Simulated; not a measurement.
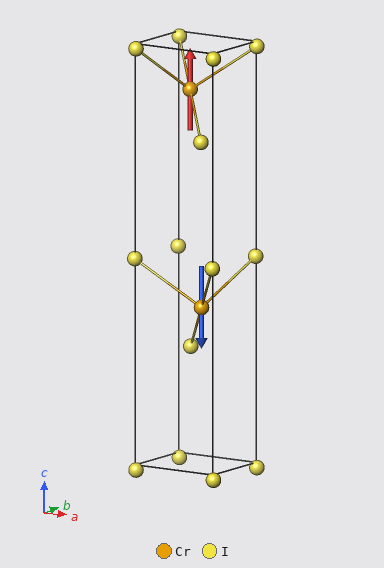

A ball-and-stick rendering, viewed slightly off an axis. Atoms at the boundary of the simulation cell (the box) are drawn once for each face, edge or corner they touch. Arrows are the site magnetic moments above 0.25 μB (those induced on non-metal atoms are left out); longer means larger, and red and blue are up and down (without spin-orbit coupling the axis itself is arbitrary).

This is the state reached for CrI2. Theory: DFT PBE+U, scalar-relativistic, plane waves, PAW. Numerical settings: wavefunction cutoff 420 eV, an 8×8×2 mesh of k-points, Gaussian smearing of 0.05 eV, U_eff = 3.70 eV on Cr d, collinear spins.

Q: Classify the order and state the moments.

A: Antiferromagnetic (within this cell). Site moments: 1 Cr +3.8 μB and 1 Cr −3.8 μB. The net spin moment of the whole cell is 0.0 μB.

The initial geometry was a structure as deposited in the Crystallography Open Database. Earlier steps of the study, as a rule a relaxation of our own, may have changed the cell and positions, so they can lie some per cent off the listed ones. It was the input of a calculation with the program.

Time and hardware: the PBE+U single point behind this (6 atoms in its input) took 38 s of wall time on 4 threads of Arm Neoverse V1, with a peak memory of 1.3 GiB. Command: `dft run input.yaml --threads 4 --pin off --max-ram 7168MiB --backend cpu --events-out ev --progress --plain --runs-dir out`. The host was shared, so the time is rough. The program was a development build.
